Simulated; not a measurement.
# A hop: V_Ti in TiO₂

A Ti vacancy in TiO₂ (Pbcn), in a supercell of 96 atoms with charge −4. A path for a Ti atom between two relaxed sites was found by the nudged elastic band method with five images, the highest of which climbs to the saddle (PBEsol). Points are images; the line only guides the eye.

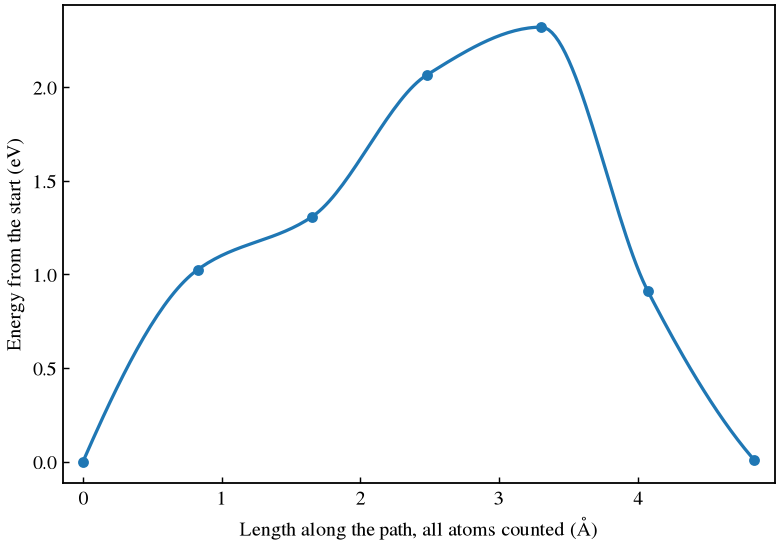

The barrier is 2.32 eV, the same both ways to within 0.01 eV. At the highest image the moving Ti atom is 1.71 Å from its nearest neighbour, an O atom, against 1.80 Å at the start. With an assumed attempt frequency of 10¹³ per second, that means practically no hops at 500 K. Charged cells stand in a uniform background. Whether TiO₂ takes this structure at room conditions isn't tested here.

Unless a measurement is named, the values are calculated.

Measured cost: 40 s on 1 × NVIDIA GB200 (shared by up to 2 runs) with 32 threads of Arm Neoverse V2, shared host (nudged elastic band, PBEsol, Ti31O64, 95 atoms, charge -4, k-mesh 1×1×1, cutoff 420 eV).
